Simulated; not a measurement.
# How the atoms sit in Al₂HgTe₄

Al₂HgTe₄ in the tetragonal space group I4̄, with a = 6.277 Å and c = 11.977 Å. This is the relaxed structure, by PBE.

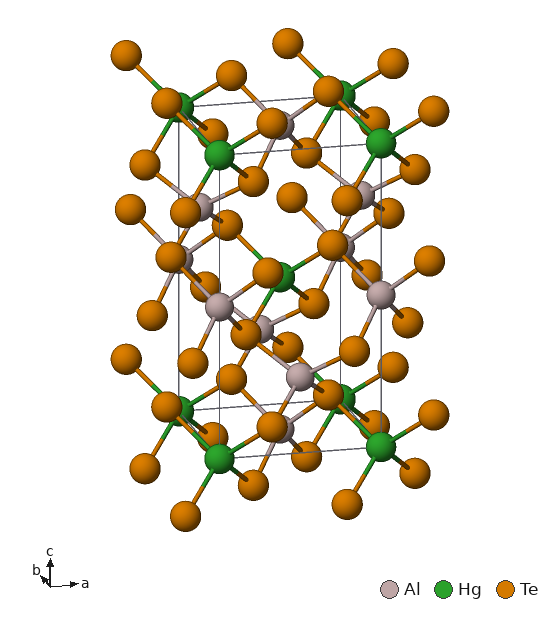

The frame is the conventional cell. Atoms beyond the cell are drawn where they complete the neighbours of those inside.

**By how many Te atoms is Al surrounded, and in which shape?** Four Te, at the corners of a distorted tetrahedron, 2.66 Å away.

**By how many Te atoms is Hg surrounded, and in which shape?** Four Te, at the corners of a regular tetrahedron, 2.88 Å away.

**And seen from Te: to which atoms is it bound?** To two Al and one Hg.

The structure is taken as given: this run doesn't tell whether it is the form that the compound takes at room conditions.

The run (cell relaxation, PBE, Al2HgTe4, 7 atoms, k-mesh 6×6×6, cutoff 420 eV) took 2.4 min on 1 thread of AMD EPYC 7R43 (Zen 3), shared host.
